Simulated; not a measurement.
# Heat capacity of W from its phonons

Tungsten (W) in the cubic space group Im3̄m, with a = 3.154 Å. The phonons behind the curve were computed with PBEsol by density-functional perturbation theory on 4 × 4 × 4 wavevectors (a plane-wave cutoff of 420 eV and 24 × 24 × 24 k-points), at the computed lattice constants.

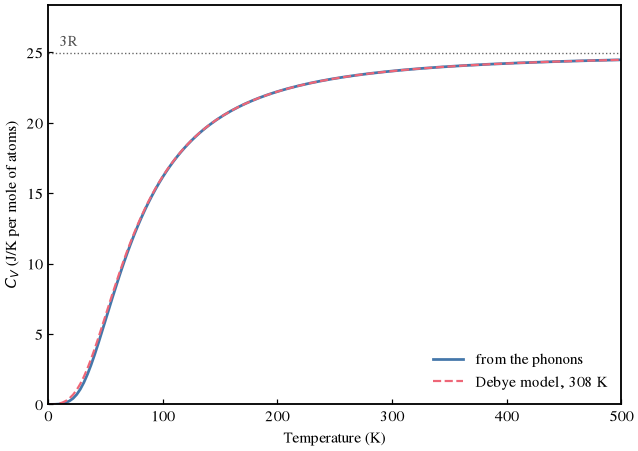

At 300 K the heat capacity is 23.7 J/K per mole of atoms, 95 % of the classical 3R = 24.9. Half of 3R is reached at 77 K and 90 % at 210 K. The highest phonon frequency is 223 cm⁻¹, which corresponds to 321 K: far below that temperature the stiffest modes are hardly excited. The dashed line is a Debye model with 308 K, taken from the second moment of the spectrum. It departs most near 34 K, where it is 0.4 J/K higher than the sum over the computed modes. The calculation is harmonic and at constant volume, so a measured heat capacity at constant pressure lies somewhat higher at high temperature.

Cost of the run (DFPT phonons, PBEsol, W, 1 atom, k-mesh 24×24×24, cutoff 420 eV, q-mesh 4×4×4): 2.8 min of wall time on 4 threads of AMD EPYC 9R14 (Zen 4), shared host.
